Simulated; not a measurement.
# The CdS/CdSe superlattice along [001]: levels across the interface, part 3 of 3

Wanted: how the levels line up in the CdS/CdSe superlattice along [001]. Spin–orbit coupling is left out of the bands throughout.

DFT, LDA, plane-wave PAW, scalar-relativistic; PAW set soft_1.

So far: The starting structure; Relaxing the atoms; Layer-resolved bands, DOS and potential.

**3. Layer-resolved bands, DOS and potential (continued)**

Share of each shell in the spectrum's area (%), by photon energy:

| shell | 21.2 eV | 150 eV | 1486.7 eV | 5950 eV | 8047.8 eV |
| --- | --- | --- | --- | --- | --- |
| Cd 5s | 0.0 | 2.7 | 1.2 | 5.9 | 8.3 |
| Cd 4d | 27.7 | 16.3 | 82.2 | 56.8 | 47.0 |
| S 3s | 0.0 | 17.1 | 3.8 | 8.9 | 10.4 |
| S 3p | 25.2 | 43.5 | 1.9 | 0.9 | 0.8 |
| Se 4s | 0.0 | 10.4 | 4.3 | 17.5 | 23.4 |
| Se 4p | 46.8 | 10.0 | 6.4 | 9.8 | 9.8 |

Cross sections used, in Mb an electron:

| shell | 21.2 eV | 150 eV | 1486.7 eV | 5950 eV | 8047.8 eV |
| --- | --- | --- | --- | --- | --- |
| Cd 5s | 0.0084 | 0.012 | 3.6e-4 | 2.6e-5 | 1.4e-5 |
| Cd 4d | 0.96 | 0.037 | 0.0026 | 3.2e-5 | 1.1e-5 |
| S 3s | - | 0.067 | 9.8e-4 | 3.4e-5 | 1.5e-5 |
| S 3p | 1.1 | 0.071 | 2.5e-4 | 2.5e-6 | 8.4e-7 |
| Se 4s | - | 0.040 | 0.0011 | 6.6e-5 | 3.3e-5 |
| Se 4p | 2.0 | 0.021 | 6.9e-4 | 1.9e-5 | 7.5e-6 |

Regions along c: CdS middle from 2.6 to 6.5 Å, CdSe middle from 13.3 to 17.4 Å.

The largest force component on a free atom is 0.027 eV/Å, so the atoms are at rest for these settings too.

**4. An end member: CdS**

System of this step: CdS. Symmetry: I-4m2, No. 119, tetragonal system. The conventional cell has a = 4.342 Å, b = 4.342 Å, c = 5.495 Å, α = 90.00°, β = 90.00°, γ = 90.00°. Cd has 4 S at 2.57 Å nearest. Nearest to S lie 4 Cd at 2.57 Å. Farther neighbours and most contacts between anions are not listed.

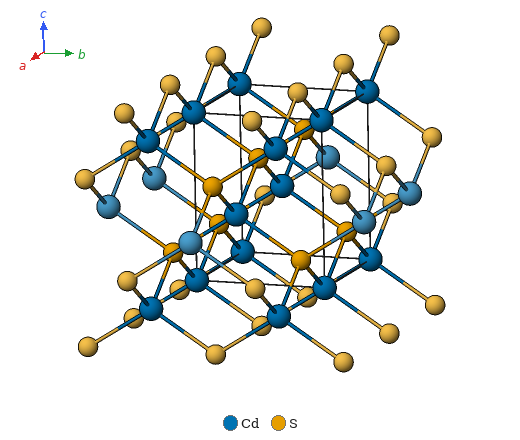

The cell of this step (cadmium blue, sulfur orange). 2×1×1 cells are drawn. Some periodic images of atoms are drawn too.

The pure end member fixes one end of the scale.

Contents of input.yaml:

```yaml
crystal:
  lattice:
    - [4.3420191692, 0.0, 0.0]
    - [0.0, 4.3420191692, 0.0]
    - [0.0, 0.0, 5.4947033631]
  atoms:
    - { symbol: Cd, position: [0.0, 0.0, 0.0] }
    - { symbol: S, position: [0.5, 0.0, 0.25] }
    - { symbol: Cd, position: [0.5, 0.5, 0.5] }
    - { symbol: S, position: [0.0, 0.5, 0.75] }
kpoints:
  mp_grid: { grid: [8, 8, 6] }
scf:
  occupations: { method: fermi_dirac, width: 0.02 }
  n_extra_bands: 8
hamiltonian:
  xc: lda
  pseudopotentials: { kind: paw, paw: { folder: soft_1 }, xc_functional: pbe }
output:
  forces: true
  stress: true
  write_potential: true
  volumetric_format: []
  dos:
    projected: true
    de: 0.05
    e_range: [-30, 12]
    nscf_kmesh: { grid: [10, 10, 8] }
```

Launch:

```sh
dft run input.yaml --threads 4 --pin off --max-ram 11264MiB --backend cpu --events-out ev --progress --plain --runs-dir out
```

Numbers of over 12 decimals in the logs are rounded to 6 here.

What it wrote:

```text
[...]
Crystal: 4 atoms, lattice volume = 103.592 Å³
Basis set: ecut = 420 eV, 2059 PW (Γ)
Bands: 34, of which v1, the nominal top of the filled ones, is band 26 counted from 1 (25 counted from 0)
Symmetry: 16 space group operations
[...]
k-points: 60 of 384 (time reversal used)
[...]
SCF iter   1: F=—  HF=-17977.334290 eV  |F-HF|=—  |Δ(HF+E_count)|=         —  Δρ=2.28e-2  dr2=4.30e-1  ethr=3.10e-3  ⟨swp⟩=7.5  Hψ=9335  notcnv=0
[...]
SCF iter   8: F=-17977.215711 eV  HF=-17977.215711 eV  |F-HF|=1.86e-9  |Δ(HF+E_count)|=   4.37e-8  Δρ=1.57e-6  dr2=3.81e-9  ethr=1.77e-10  ⟨swp⟩=6.8  Hψ=11691  notcnv=0
SCF 1 converged in 8 iterations: F = -17977.215711 eV  dr2 = 3.81e-9
[...]
SCF converged after 8 iterations
Free energy (F): -17977.215711 eV
[...]
Internal energy: -17977.215711 eV  (E = F + TS)
E sigma→0 (E₀):  -17977.215711 eV
Fermi energy:    6.478004 eV
[...]
--- Stress (GPa, compression-positive) ---
       -5.724525       0.000000      -0.000000
        0.000000      -5.724525      -0.000000
       -0.000000       0.000000      -3.329025
  P = ⅓ Tr σ = -4.9260 GPa (-49.260 kbar)
--- Band table (eV; the first three rows and the last of 60) ---
  k-point 0: bands = [... 22 lower, 3.9919, 5.9185, 5.9185, 6.1892, 6.7668, 9.2264, 9.4885, 12.4382, ... 4 higher]
  k-point 1: bands = [... 22 lower, 4.1079, 5.4689, 5.7686, 5.7686, 7.5767, 9.3397, 9.5935, 11.9810, ... 4 higher]
  k-point 2: bands = [... 22 lower, 4.4305, 4.6378, 5.3807, 5.3807, 8.6102, 9.6870, 9.7304, 11.1087, ... 4 higher]
  k-point 59: bands = [... 22 lower, 3.8651, 3.8651, 4.0172, 4.0172, 11.2744, 11.2744, 11.5839, 11.5839, ... 4 higher]
```

The job ended after 19 s (4 threads of Intel Xeon at 2.50GHz (Skylake/Cascade Lake), shared host; peak memory 0.51 GiB).

This step gave:

```yaml
free_energy: -17977.2157 eV
fermi_energy: 6.478 eV
symmetry_operations: 16
pressure: -4.926 GPa
gap_on_the_k_mesh: 0.5776 eV
share_of_occupied_states_in_no_projected_shell: 0.0113 of the occupied states in the window
```

From the valence-band maximum. Table of planar mean, electrostatic potential by z:

| z (Å) | planar mean, electrostatic potential (eV) |
| --- | --- |
| 0.00 | -1.32 |
| 0.41 | -0.763 |
| 0.82 | -1.04 |
| 1.24 | -1.57 |
| 1.65 | -1.46 |
| 2.06 | -0.739 |
| 2.47 | -1.01 |
| 2.88 | -1.23 |
| 3.30 | -0.622 |
| 3.71 | -1.30 |
| 4.12 | -1.60 |
| 4.53 | -1.30 |
| 4.95 | -0.622 |
| 5.36 | -1.23 |

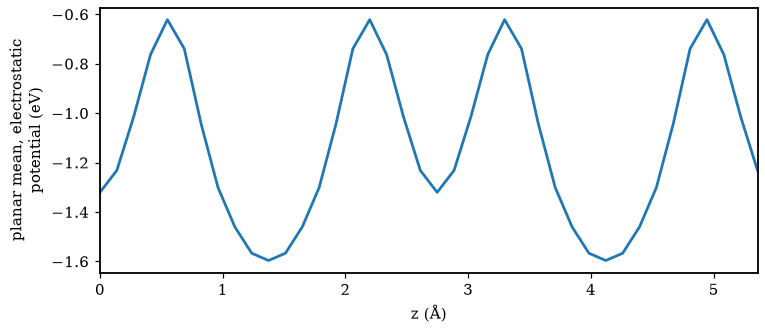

Planar mean, electrostatic potential, plotted against z.

The spectra weight each projected shell by its atomic cross section (Dirac–Hartree–Slater) and angular factor, for linear light with the analyser at 0° from the polarisation. Broadening, on top of any smearing of the DOS itself: a Gaussian of 0.15 eV and a Lorentzian of 0.1 eV plus 0.05 times the binding energy (full widths), Fermi edge at 300 K. Curves are cut 10 eV under the photon energy, above any shell that the free atom's threshold puts out of reach, or at the lower edge of the window: 10.8 eV at 21.2 eV, 13.8 eV at 150 eV, 13.8 eV at 1486.7 eV and 13.8 eV at 9251.7 eV. Dipole terms alone, which is rough above 3 keV; no background, satellites or final-state effects.

How the area divides among the shells (%):

| shell | 21.2 eV | 150 eV | 1486.7 eV | 9251.7 eV |
| --- | --- | --- | --- | --- |
| Cd 5s | 0.0 | 1.9 | 1.3 | 12.8 |
| Cd 4d | 34.7 | 10.8 | 86.4 | 55.4 |
| S 3s | 0.0 | 24.8 | 8.1 | 29.6 |
| S 3p | 64.9 | 62.4 | 4.1 | 1.8 |

Cross sections used, in Mb an electron:

| shell | 21.2 eV | 150 eV | 1486.7 eV | 9251.7 eV |
| --- | --- | --- | --- | --- |
| Cd 5s | 0.0084 | 0.012 | 3.6e-4 | 1.0e-5 |
| Cd 4d | 0.96 | 0.037 | 0.0026 | 6.4e-6 |
| S 3s | - | 0.067 | 9.8e-4 | 1.0e-5 |
| S 3p | 1.1 | 0.071 | 2.5e-4 | 5.0e-7 |

**5. An end member: CdSe**

System of this step: CdSe. The structure is cubic, space group F-43m (No. 216). Conventional cell: a = 6.141 Å, b = 6.141 Å, c = 6.141 Å, α = 90.00°, β = 90.00°, γ = 90.00°. Cd has 4 Se at 2.66 Å nearest. Nearest to Se lie 4 Cd at 2.66 Å. Farther neighbours and most contacts between anions are not listed.

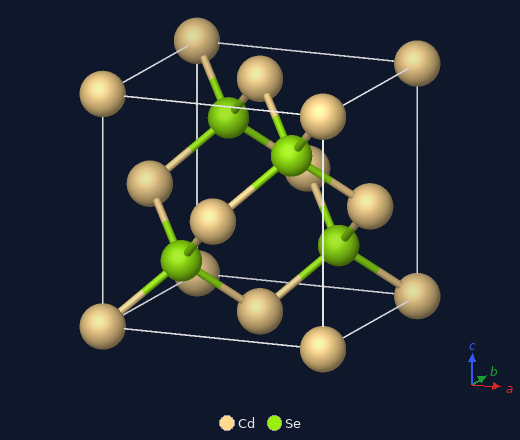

The cell of this step (cadmium orange, selenium green). Bonds to atoms that aren't drawn are left out. Some periodic images of atoms are drawn too.

The pure end member fixes one end of the scale.

input.yaml, the sections that differ from step 4:

```yaml
crystal:
  lattice:
    - [4.3420191692, 0.0, 0.0]
    - [0.0, 4.3420191692, 0.0]
    - [0.0, 0.0, 6.1405423972]
  atoms:
    - { symbol: Cd, position: [0.0, 0.0, 0.0] }
    - { symbol: Se, position: [0.5, 0.0, 0.25] }
    - { symbol: Cd, position: [0.5, 0.5, 0.5] }
    - { symbol: Se, position: [0.0, 0.5, 0.75] }
# kpoints, scf, hamiltonian, output: as in step 4
```

What it wrote:

```text
[...]
Crystal: 4 atoms, lattice volume = 115.768 Å³
Basis set: ecut = 420 eV, 2277 PW (Γ)
Bands: 44, of which v1, the nominal top of the filled ones, is band 36 counted from 1 (35 counted from 0)
Symmetry: 16 space group operations
[...]
k-points: 60 of 384 (time reversal used)
[...]
SCF iter   1: F=—  HF=-27005.597857 eV  |F-HF|=—  |Δ(HF+E_count)|=         —  Δρ=4.68e-2  dr2=2.72e0  ethr=3.10e-3  ⟨swp⟩=6.6  Hψ=9680  notcnv=0
[...]
SCF iter   8: F=-27004.524857 eV  HF=-27004.524857 eV  |F-HF|=1.65e-8  |Δ(HF+E_count)|=   5.63e-7  Δρ=4.72e-6  dr2=2.48e-8  ethr=1.39e-10  ⟨swp⟩=14.2  Hψ=22912  notcnv=0
SCF 1 converged in 8 iterations: F = -27004.524857 eV  dr2 = 2.48e-8
[...]
SCF converged after 8 iterations
Free energy (F): -27004.524857 eV
[...]
Internal energy: -27004.524854 eV  (E = F + TS)
E sigma→0 (E₀):  -27004.524856 eV
Entropy (-TS):   -0.000003 eV (-0.001 meV/atom)
Fermi energy:    6.720258 eV
[...]
--- Stress (GPa, compression-positive) ---
       -3.257831       0.000000       0.000000
        0.000000      -3.257831      -0.000000
        0.000000      -0.000000      -3.263550
  P = ⅓ Tr σ = -3.2597 GPa (-32.597 kbar)
--- Band table (eV; the first three rows and the last of 60) ---
  k-point 0: bands = [... 32 lower, 4.7857, 6.5701, 6.5702, 6.5702, 6.8451, 9.5669, 10.1490, 12.3762, ... 4 higher]
  k-point 1: bands = [... 32 lower, 4.8844, 5.7059, 6.4165, 6.4165, 7.7651, 9.6658, 10.1849, 12.0041, ... 4 higher]
  k-point 2: bands = [... 32 lower, 5.1640, 5.1640, 6.0342, 6.0342, 8.7910, 9.8778, 10.2545, 11.2923, ... 4 higher]
  k-point 59: bands = [... 32 lower, 4.4056, 4.4056, 4.4338, 4.4338, 11.3443, 11.3443, 11.6285, 11.6285, ... 4 higher]
```

Elapsed: 35 s, on 4 threads; peak memory 0.61 GiB.

Numbers from this step:

| Property | Result |
| --- | --- |
| free energy | -27004.5249 eV |
| Fermi energy | 6.720 eV |
| pressure | -3.260 GPa |
| gap on the k-mesh | 0.2748 eV |
| share of occupied states in no projected shell | 0.0108 of the occupied states in the window |

Maxima picked by a test of local sharpness, so broad peaks and shoulders can be missing; peaks within 0.45 eV of a curve's cut are left out. Valence peaks, by row:

| photon energy (eV) | binding energy (eV) | height (% of the maximum within 13 eV) | main shell | its share (%) |
| --- | --- | --- | --- | --- |
| 21.2 | 7.549 | 100 | Cd 4d | 94.96 |
| 21.2 | 3.899 | 26.91 | Se 4p | 95.08 |
| 21.2 | 1.399 | 46.85 | Se 4p | 97 |
| 40.8 | 7.549 | 100 | Cd 4d | 99.88 |
| 60 | 7.549 | 100 | Cd 4d | 99.92 |
| 1487 | 12.15 | 8.146 | Se 4s | 78.95 |
| 1487 | 7.549 | 100 | Cd 4d | 99.01 |
| 1487 | 3.899 | 5.837 | Se 4p | 58.06 |
| 9252 | 12.15 | 58.85 | Se 4s | 94.31 |
| 9252 | 7.549 | 100 | Cd 4d | 95.29 |
| 9252 | 3.899 | 22.68 | Cd 5s | 46.1 |
| 9252 | 1.399 | 19.31 | Se 4p | 85.05 |

From the valence-band maximum. Planar mean, electrostatic potential against z:

| z (Å) | planar mean, electrostatic potential (eV) |
| --- | --- |
| 0.00 | -1.46 |
| 0.41 | -0.754 |
| 0.68 | -0.326 |
| 1.09 | 0.29 |
| 1.36 | 0.934 |
| 1.77 | 0.785 |
| 2.18 | -0.153 |
| 2.46 | -0.374 |
| 2.87 | -1.24 |
| 3.14 | -1.44 |
| 3.55 | -0.592 |
| 3.82 | -0.292 |
| 4.23 | 0.454 |
| 4.64 | 1.10 |
| 4.91 | 0.620 |
| 5.32 | -0.241 |
| 5.59 | -0.461 |
| 6.00 | -1.36 |

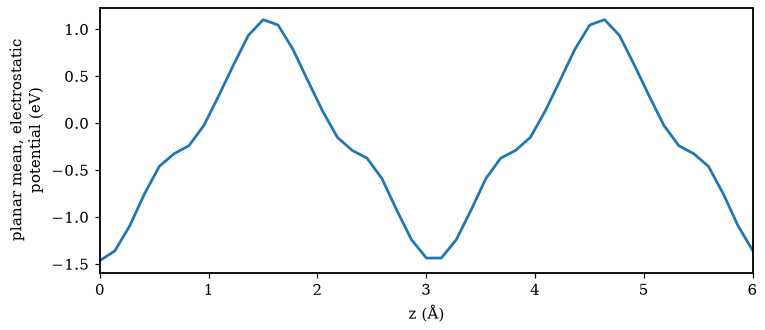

Planar mean, electrostatic potential against z.

Recipe: projected DOS times atomic cross section and asymmetry factor (unpolarised light, 54.7° from the beam), occupied states only, Fermi edge at 77 K, a Lorentzian width of 0.2 eV growing by 0.05 eV per eV of binding energy, and a resolution of 0.15 eV. Curves are cut 10 eV under the photon energy, above any shell that the free atom's threshold puts out of reach, or at the lower edge of the window: 11.1 eV at 21.2 eV, 14 eV at 40.8 eV, 14 eV at 60 eV, 14 eV at 1486.7 eV and 14 eV at 9251.7 eV. Matrix elements of the solid and inelastic losses aren't modelled, nor non-dipole terms, which matter above 3 keV.

How the area divides among the shells (%):

| shell | 21.2 eV | 40.8 eV | 60 eV | 1486.7 eV | 9251.7 eV |
| --- | --- | --- | --- | --- | --- |
| Cd 5s | 0.0 | 0.1 | 0.1 | 1.0 | 6.0 |
| Cd 4d | 47.7 | 97.6 | 98.0 | 81.3 | 44.5 |
| Se 4s | 0.0 | 0.4 | 0.8 | 6.5 | 32.0 |
| Se 4p | 52.1 | 2.0 | 1.0 | 11.1 | 17.3 |

**6. Outcome**

In words: No offset is given: the bulk runs kept a spacing along [001] that differs by 7.4 % from that of the relaxed layers, so they aren't the layers' strain state. A full set of core levels wasn't obtained in this session. At 21.2 eV the valence spectrum has its highest listed peaks within 10.8 eV at 1.5 eV (Se 4p), 4.2 eV (Se 4p) and 7.8 eV (Cd 4d). At 1486.7 eV the valence spectrum has its highest listed peak within 13 eV at 7.7 eV (Cd 4d). The shell named is the one with most of the intensity, cross sections included, not always the one with most states there. In the main run, from 1486.7 eV towards hard X-rays the Se 4s share grows by 19 points, as its cross section falls more slowly with photon energy than those of the shells it gains on. Semilocal functionals put filled localised shells such as Cd 4d too near the top of the filled states. Spin–orbit coupling is left out, which matters for the heavy atoms here.

[Logs are printed without paths, hosts, clocks, repeated set-up lines and the standing remarks that a program may print on its own settings, such as how far it seeks lower states.]

[Hosts, paths, dates, database ids (printed as entryN), source tags and the programs' standing remarks are cut or masked in the printed files.]

[Maps of the electrostatic potential energy from the program leave out the sawtooth potential of an applied field or a dipole correction, so their vacuum need not be flat; work functions include it.]
